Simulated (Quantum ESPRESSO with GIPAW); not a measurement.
# Parts of the ¹⁷O shielding in Li₂CO₃

Li₂CO₃, monoclinic, space group C2/c (No. 15). The magnetic shielding tensors come from a GIPAW calculation (PBEsol, Quantum ESPRESSO), after the atoms had been relaxed in the given cell. The method adds up four parts: the currents of the core electrons, of the valence electrons as smooth waves, and two corrections for what these waves miss close to the nucleus, one diamagnetic and one paramagnetic.

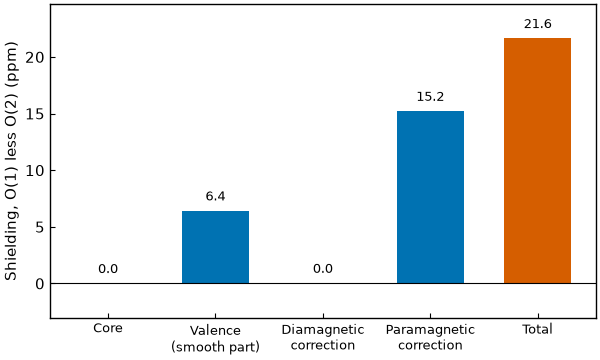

| site | neighbours | core | valence | diamagnetic corr. | paramagnetic corr. | shielding (ppm) |
| --- | --- | --- | --- | --- | --- | --- |
| O(2) | one C and two Li at 1.28 to 1.89 Å | 270.5 | 17.4 | 18.0 | −236.3 | 69.6 |
| O(1) | one C and three Li at 1.30 to 2.01 Å | 270.5 | 23.8 | 18.0 | −221.1 | 91.2 |

O(1) is shielded by 21.6 ppm more than O(2). Most of this, 15.2 ppm, comes from the paramagnetic correction. The core, though it shields strongly, is taken from the free atom and drops out of the difference. The paramagnetic part depends on how easily the field mixes filled with empty states around the atom, which is where neighbours and bonds tell.

Wall times in the study that this comes from, which may hold more runs than are used here (PBEsol, Li2CO3, 12 atoms, k-mesh 4×4×3, cutoff 55 Ry), all on 8 MPI ranks of Arm Neoverse V1, shared host:

| program | run | wall time |
| --- | --- | --- |
| Quantum ESPRESSO | SCF | 75 s |
| Quantum ESPRESSO's gipaw.x | NMR shieldings | 8.1 min |

Each time is that of one step. Some steps read the files of earlier runs, which need not all be listed here.

[This study's Quantum ESPRESSO runs used a patched development version (8.0dev).]
